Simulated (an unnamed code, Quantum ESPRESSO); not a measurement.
## CeO2: band edges in two programs

Aim: do two plane-wave programs agree on the gap, masses and deformation potentials of CeO2?

Method: DFT PBE, scalar-relativistic, plane waves, SSSP efficiency pseudopotentials, in the first sound run; inputs show where later runs differ, in Quantum ESPRESSO 7.5 and the unnamed code.

The experiments to compare with:

“Strengths of covalent bonds in LnO2 determined from O K-edge XANES spectra using a Hubbard model” (2023, pmc:10646950) quotes from earlier work for CeO2, fluorite (bulk CeO2, literature): band gap (O 2p to Ce 4f charge-transfer optical gap, earlier measurement) 3.23 ± 0.05 eV [Literature optical onset of the O 2p to Ce 4f charge-transfer band].

## 1. The structure

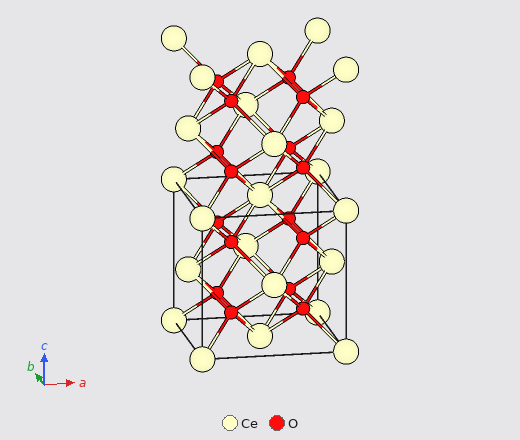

The starting structure, seen slightly off an axis (cerium light yellow, oxygen red). 1×1×2 cells are drawn. This picture shows the conventional cell, with its axes. Some periodic images of atoms are drawn too.

## 2. Ground state, Quantum ESPRESSO

The self-consistent density of the unstrained cell, on which its band runs build.

Contents of scf.in:

```
&CONTROL
  calculation = 'scf'
  prefix      = 'x'
  outdir      = './tmp'
  pseudo_dir  = './pseudo'
  tprnfor     = .true.
  tstress     = .true.
/
&SYSTEM
  ibrav       = 0
  nat         = 3
  ntyp        = 2
  ecutwfc     = 60.0
  ecutrho     = 480.0
  occupations = 'fixed'
  nbnd        = 14
/
&ELECTRONS
  conv_thr         = 1.0d-12
  mixing_beta      = 0.7
  electron_maxstep = 100
/
ATOMIC_SPECIES
 Ce    140.1160  Ce.upf
 O      15.9990  O.upf
CELL_PARAMETERS angstrom
     0.000000000    2.734459419    2.734459419
     2.734459419    0.000000000    2.734459419
     2.734459419    2.734459419    0.000000000
ATOMIC_POSITIONS crystal
 Ce     0.000000000   0.000000000   0.000000000
 O      0.250000000   0.250000000   0.250000000
 O      0.750000000   0.750000000   0.750000000
K_POINTS automatic
 8 8 8 0 0 0
```

Launch:

```sh
OMP_NUM_THREADS=1 mpirun -n 4 pw.x -nk 4 -in scf.in > scf.out
```

Log:

```text
Program PWSCF v.7.5

     This program is part of the open-source Quantum ESPRESSO suite
     for quantum simulation of materials; please cite
         "P. Giannozzi et al., J. Phys.:Condens. Matter 21 395502 (2009);
         "P. Giannozzi et al., J. Phys.:Condens. Matter 29 465901 (2017);
         "P. Giannozzi et al., J. Chem. Phys. 152 154105 (2020);
     in publications or presentations arising from this work. More details at

     file Ce.upf: wavefunction(s)  6S 0P 5D 0D 4F 0F renormalized
     file O.upf: wavefunction(s)  2P renormalized
     Message from routine setup:
     using ibrav=0 with symmetry is DISCOURAGED, use correct ibrav instead

     G-vector sticks info
     --------------------
     sticks:   dense  smooth     PW     G-vecs:    dense   smooth      PW
     Sum        1765     877    265                48869    17261    2891

     Using Slab Decomposition

     bravais-lattice index     =            0
     lattice parameter (alat)  =       7.3078  a.u.
     unit-cell volume          =     275.9568 (a.u.)^3
     number of atoms/cell      =            3
     number of atomic types    =            2
     number of electrons       =        24.00
     number of Kohn-Sham states=           14
     kinetic-energy cutoff     =      60.0000  Ry
     charge density cutoff     =     480.0000  Ry
     scf convergence threshold =      1.0E-12
     mixing beta               =       0.7000
     number of iterations used =            8  plain     mixing
     Exchange-correlation= SLA  PW   PBX  PBC
                           (   1   4   3   4   0   0   0)

     celldm(1)=   7.307778  celldm(2)=   0.000000  celldm(3)=   0.000000
     celldm(4)=   0.000000  celldm(5)=   0.000000  celldm(6)=   0.000000

     crystal axes: (cart. coord. in units of alat)
               a(1) = (   0.000000   0.707107   0.707107 )
               a(2) = (   0.707107   0.000000   0.707107 )
               a(3) = (   0.707107   0.707107   0.000000 )

     reciprocal axes: (cart. coord. in units 2 pi/alat)
               b(1) = ( -0.707107  0.707107  0.707107 )
               b(2) = (  0.707107 -0.707107  0.707107 )
               b(3) = (  0.707107  0.707107 -0.707107 )

     PseudoPot. # 1 for Ce read from file:
     ./pseudo/Ce.upf
     Pseudo is Projector augmented-wave + core cor, Zval = 12.0
     Shape of augmentation charge: BESSEL
     Using radial grid of 1102 points,  8 beta functions with:
                l(1) =   0
                l(2) =   0
                l(3) =   1
                l(4) =   1
                l(5) =   2
                l(6) =   2
                l(7) =   3
                l(8) =   3
     Q(r) pseudized with 0 coefficients

     PseudoPot. # 2 for O  read from file:
     ./pseudo/O.upf
     Pseudo is Projector augmented-wave + core cor, Zval =  6.0
     Shape of augmentation charge: BESSEL
     Using radial grid of 1095 points,  4 beta functions with:
                l(1) =   0
                l(2) =   0
                l(3) =   1
                l(4) =   1
     Q(r) pseudized with 0 coefficients

     atomic species   valence    mass     pseudopotential
     Ce               12.00   140.11600     Ce( 1.00)
     O                 6.00    15.99900     O ( 1.00)

     48 Sym. Ops., with inversion, found

   Cartesian axes

     site n.     atom                  positions (alat units)
         1        Ce     tau(   1) = (   0.0000000   0.0000000   0.0000000  )
         2        O      tau(   2) = (   0.3535534   0.3535534   0.3535534  )
         3        O      tau(   3) = (   1.0606602   1.0606602   1.0606602  )

     number of k points=    29
                       cart. coord. in units 2pi/alat
        k(    1) = (   0.0000000   0.0000000   0.0000000), wk =   0.0039062
        k(    2) = (   0.0883883   0.0883883  -0.0883883), wk =   0.0312500
        k(    3) = (   0.1767767   0.1767767  -0.1767767), wk =   0.0312500
        k(    4) = (   0.2651650   0.2651650  -0.2651650), wk =   0.0312500
        k(    5) = (  -0.3535534  -0.3535534   0.3535534), wk =   0.0156250
        k(    6) = (   0.1767767   0.0000000   0.0000000), wk =   0.0234375
        k(    7) = (   0.2651650   0.0883883  -0.0883883), wk =   0.0937500
        k(    8) = (   0.3535534   0.1767767  -0.1767767), wk =   0.0937500
        k(    9) = (  -0.2651650  -0.4419417   0.4419417), wk =   0.0937500
        k(   10) = (  -0.1767767  -0.3535534   0.3535534), wk =   0.0937500
        k(   11) = (  -0.0883883  -0.2651650   0.2651650), wk =   0.0937500
        k(   12) = (   0.0000000  -0.1767767   0.1767767), wk =   0.0468750
        k(   13) = (   0.3535534   0.0000000   0.0000000), wk =   0.0234375
        k(   14) = (   0.4419417   0.0883883  -0.0883883), wk =   0.0937500
        k(   15) = (  -0.1767767  -0.5303301   0.5303301), wk =   0.0937500
        k(   16) = (  -0.0883883  -0.4419417   0.4419417), wk =   0.0937500
[...]
k(   22) = (   0.3535534   0.1767767   0.0000000), wk =   0.0937500
        k(   23) = (  -0.2651650  -0.4419417   0.6187184), wk =   0.1875000
        k(   24) = (  -0.1767767  -0.3535534   0.5303301), wk =   0.0937500
        k(   25) = (  -0.1767767  -0.5303301   0.7071068), wk =   0.0937500
        k(   26) = (  -0.0883883  -0.4419417   0.6187184), wk =   0.1875000
        k(   27) = (   0.0000000  -0.3535534   0.5303301), wk =   0.0937500
        k(   28) = (  -0.7071068   0.1767767  -0.0000000), wk =   0.0468750
        k(   29) = (  -0.7071068   0.3535534   0.0000000), wk =   0.0234375

     Dense  grid:    48869 G-vectors     FFT dimensions: (  54,  54,  54)

     Smooth grid:    17261 G-vectors     FFT dimensions: (  40,  40,  40)

     Initial potential from superposition of free atoms

     starting charge      23.9930, renormalised to      24.0000
     Starting wfcs are   40 randomized atomic wfcs
     Checking if some PAW data can be deallocated...

     per-process dynamical memory:    51.1 Mb

     Self-consistent Calculation

     iteration #  1     ecut=    60.00 Ry     beta= 0.70
     Davidson diagonalization with overlap
     ethr =  1.00E-02,  avg # of iterations =  1.0

     total energy              =    -564.92183878 Ry
     estimated scf accuracy    <       1.54471849 Ry

     iteration #  2     ecut=    60.00 Ry     beta= 0.70
     Davidson diagonalization with overlap
     ethr =  6.44E-03,  avg # of iterations =  7.3

     total energy              =    -558.84111649 Ry
     estimated scf accuracy    <      85.73198055 Ry

     iteration #  3     ecut=    60.00 Ry     beta= 0.70
     Davidson diagonalization with overlap
     ethr =  6.44E-03,  avg # of iterations =  9.3

[...]
total energy              =    -565.84056998 Ry
     estimated scf accuracy    <          1.1E-11 Ry

     iteration # 68     ecut=    60.00 Ry     beta= 0.70
     Davidson diagonalization with overlap
     ethr =  1.00E-13,  avg # of iterations =  1.0

     total energy              =    -565.84056998 Ry
     estimated scf accuracy    <          1.1E-11 Ry

     iteration # 69     ecut=    60.00 Ry     beta= 0.70
     Davidson diagonalization with overlap
     ethr =  1.00E-13,  avg # of iterations =  1.0

     total energy              =    -565.84056998 Ry
     estimated scf accuracy    <          7.8E-12 Ry

     iteration # 70     ecut=    60.00 Ry     beta= 0.70
     Davidson diagonalization with overlap
     ethr =  1.00E-13,  avg # of iterations =  1.0

     total energy              =    -565.84056998 Ry
     estimated scf accuracy    <          3.6E-12 Ry

     iteration # 71     ecut=    60.00 Ry     beta= 0.70
     Davidson diagonalization with overlap
     ethr =  1.00E-13,  avg # of iterations =  1.0

     total energy              =    -565.84056998 Ry
     estimated scf accuracy    <          4.2E-12 Ry

     iteration # 72     ecut=    60.00 Ry     beta= 0.70
     Davidson diagonalization with overlap
     ethr =  1.00E-13,  avg # of iterations =  1.0

     total energy              =    -565.84056998 Ry
     estimated scf accuracy    <          1.7E-12 Ry

     iteration # 73     ecut=    60.00 Ry     beta= 0.70
     Davidson diagonalization with overlap
     ethr =  1.00E-13,  avg # of iterations =  2.0

     End of self-consistent calculation

          k = 0.0000 0.0000 0.0000 (  2109 PWs)   bands (ev):

   -22.0292  -5.8002  -4.8433  -4.2041  -4.2041  -4.2041   6.7688   6.7688
     6.7688   9.9002   9.9002   9.9002  12.6161  12.6161

          k = 0.0884 0.0884-0.0884 (  2139 PWs)   bands (ev):

   -22.0033  -6.3053  -4.9622  -4.2371  -4.2371  -3.6678   6.9068   6.9068
     7.1402   9.7605   9.8442   9.8442  12.6030  12.6031

          k = 0.1768 0.1768-0.1768 (  2160 PWs)   bands (ev):

   -21.9400  -7.0588  -5.2568  -4.3149  -4.3149  -2.7942   7.2293   7.2293
     8.0165   9.5043   9.7357   9.7357  12.5567  12.5567

          k = 0.2652 0.2652-0.2652 (  2162 PWs)   bands (ev):

   -21.8751  -7.6082  -5.5218  -4.3900  -4.3900  -2.1087   7.5194   7.5194
     8.8475   9.3612   9.6867   9.6867  12.4994  12.5036

          k =-0.3536-0.3536 0.3536 (  2138 PWs)   bands (ev):

   -21.8478  -7.8072  -5.6235  -4.4204  -4.4204  -1.8493   7.6230   7.6230
     9.2200   9.2821   9.6923   9.6923  12.3163  12.4841

          k = 0.1768 0.0000 0.0000 (  2149 PWs)   bands (ev):

   -21.9947  -6.4308  -4.9602  -4.2886  -4.2886  -3.4930   7.0057   7.0057
     7.1815   9.3338  10.0103  10.0103  12.5693  12.6259

          k = 0.2652 0.0884-0.0884 (  2158 PWs)   bands (ev):

   -21.9438  -6.9861  -5.3447  -4.3784  -4.1340  -2.8890   7.2958   7.3153
     7.8777   8.8666  10.0241  10.0357  12.5198  12.6075

          k = 0.3536 0.1768-0.1768 (  2150 PWs)   bands (ev):

   -21.8792  -7.4780  -5.8497  -4.4524  -3.9285  -2.3159   7.6246   7.6422
     8.6017   8.8071   9.9317   9.9843  12.4759  12.5123

          k =-0.2652-0.4419 0.4419 (  2166 PWs)   bands (ev):

   -21.8391  -7.7202  -6.1509  -4.4700  -3.8365  -2.0038   7.7752   7.8236
     8.7129   9.2739   9.7229  10.0337  12.3493  12.4734

          k =-0.1768-0.3536 0.3536 (  2155 PWs)   bands (ev):

   -21.8482  -7.6462  -6.1585  -4.4220  -3.8078  -2.1133   7.7382   7.7870
     8.8351   9.1555   9.4797  10.1739  12.3841  12.5103

          k =-0.0884-0.2652 0.2652 (  2159 PWs)   bands (ev):

   -21.9008  -7.2866  -5.8610  -4.3344  -3.8458  -2.6042   7.4888   7.5247
     8.4628   9.0586   9.4206  10.2256  12.4825  12.5612

          k = 0.0000-0.1768 0.1768 (  2153 PWs)   bands (ev):

   -21.9649  -6.7599  -5.3383  -4.2567  -4.0458  -3.2209   7.1029   7.1884
     7.6279   9.3977   9.5985  10.1205  12.5520  12.5940

          k = 0.3536 0.0000 0.0000 (  2181 PWs)   bands (ev):

   -21.9102  -7.3028  -5.2240  -4.4841  -4.4841  -2.4071   7.6524   7.6524
     8.1280   8.2336  10.2044  10.2044  12.4703  12.6286

          k = 0.4419 0.0884-0.0884 (  2155 PWs)   bands (ev):

   -21.8580  -7.6231  -5.8071  -4.5688  -4.1080  -2.0249   7.6419   8.0507
     8.1388   8.9303  10.1322  10.1933  12.4318  12.5463

          k =-0.1768-0.5303 0.5303 (  2166 PWs)   bands (ev):

   -21.8178  -7.6956  -6.5100  -4.5861  -3.5190  -1.9845   7.6067   8.3385
     8.4626   9.4564   9.7851  10.1805  12.4128  12.4450

          k =-0.0884-0.4419 0.4419 (  2172 PWs)   bands (ev):

   -21.8138  -7.4915  -6.9349  -4.5272  -3.0593  -2.3025   7.8748   8.3930
     8.4271   9.3267   9.4925  10.3648  12.3703  12.4975

          k = 0.0000-0.3536 0.3536 (  2151 PWs)   bands (ev):

[...]
k = 0.5303-0.0000 0.0000 (  2156 PWs)   bands (ev):

[...]
k =-0.0884-0.6187 0.6187 (  2169 PWs)   bands (ev):

[...]
k = 0.0000-0.5303 0.5303 (  2171 PWs)   bands (ev):

[...]
k =-0.7071 0.0000 0.0000 (  2200 PWs)   bands (ev):

[...]
k = 0.3536 0.1768 0.0000 (  2168 PWs)   bands (ev):

   -21.8921  -7.3358  -5.8874  -4.4297  -3.8235  -2.5060   7.6709   7.6739
[...]
k =-0.2652-0.4419 0.6187 (  2169 PWs)   bands (ev):

   -21.8395  -7.5454  -6.4836  -4.5155  -3.3821  -2.2813   7.8928   8.0618
[...]
k =-0.1768-0.3536 0.5303 (  2174 PWs)   bands (ev):

   -21.8175  -7.5976  -6.7305  -4.5537  -3.2102  -2.2023   8.0077   8.0934
[...]
k =-0.1768-0.5303 0.7071 (  2170 PWs)   bands (ev):

   -21.8180  -7.7701  -6.2853  -4.6576  -3.7495  -1.8335   7.3726   8.4323
     8.5703   9.4295   9.8398  10.2212  12.4078  12.5102

          k =-0.0884-0.4419 0.6187 (  2179 PWs)   bands (ev):

   -21.7959  -7.6301  -6.9049  -4.6909  -3.1084  -2.0557   7.5173   8.4347
     8.9450   9.5049   9.7094  10.1213  12.3880  12.4739

          k = 0.0000-0.3536 0.5303 (  2186 PWs)   bands (ev):

   -21.8049  -7.3665  -7.1649  -4.6256  -2.6346  -2.5673   7.9142   8.1571
     8.7289   9.3582   9.5787  10.3113  12.3829  12.5071

          k =-0.7071 0.1768-0.0000 (  2170 PWs)   bands (ev):

   -21.7869  -7.9265  -6.4280  -4.7542  -3.7395  -1.5611   7.0128   8.8957
     9.3076   9.6210   9.7530   9.8791  12.4130  12.4462

          k =-0.7071 0.3536 0.0000 (  2180 PWs)   bands (ev):

   -21.7868  -7.3417  -7.3417  -4.7659  -2.4910  -2.4910   7.6268   8.2370
     9.4323   9.4323   9.7911   9.8484  12.3823  12.4884

     highest occupied, lowest unoccupied level (ev):    10.4602   12.3163

!    total energy              =    -565.84056998 Ry
     total all-electron energy =      -783.534355 Ry
     estimated scf accuracy    <          7.8E-13 Ry

     The total energy is the sum of the following terms:
     one-electron contribution =     -12.42911564 Ry
     hartree contribution      =      24.86931310 Ry
     xc contribution           =     -28.73618754 Ry
     ewald contribution        =    -125.76476723 Ry
     one-center paw contrib.   =    -423.77981267 Ry

     convergence has been achieved in  73 iterations

     Forces acting on atoms (cartesian axes, Ry/au):

     atom    1 type  1   force =     0.00000000    0.00000000    0.00000000
     atom    2 type  2   force =     0.00000000   -0.00000000    0.00000000
     atom    3 type  2   force =    -0.00000000    0.00000000   -0.00000000

     Total force =     0.000000     Total SCF correction =     0.000000

     Computing stress (Cartesian axis) and pressure

          total   stress  (Ry/bohr**3)                   (kbar)     P=       -0.26
  -0.00000178  -0.00000000  -0.00000000           -0.26       -0.00       -0.00
  -0.00000000  -0.00000178  -0.00000000           -0.00       -0.26       -0.00
  -0.00000000  -0.00000000  -0.00000178           -0.00       -0.00       -0.26

     Writing all to output data dir ./tmp/x.save/ :
     XML data file, charge density, pseudopotentials, collected wavefunctions

   JOB DONE.
```

Wall time 83 s (4 MPI ranks of Arm Neoverse V1, shared host); peak memory 0.2 GiB; 5.5 min of CPU time.

Numbers from this step:

```yaml
free_energy: -7698.6532 eV
energy_per_atom: -2566.2177 eV
volume_per_atom: 13.63 Å³
pressure: -0.02600 GPa
gap_on_the_ground_state_mesh: 1.856 eV
```

At this level the gap is 1.86 eV on the k-mesh of the self-consistent run, which can miss the band edges.

[end of part 1 of 4]

[Launcher and loader lines and one remark on files are left out of these logs.]

[Logs are printed without paths, hosts, clocks, repeated set-up lines and the standing remarks that a program may print on its own settings, such as how far it seeks lower states.]

[Hosts, paths, dates, database ids (printed as entryN), source tags and the programs' standing remarks are cut or masked in the printed files.]
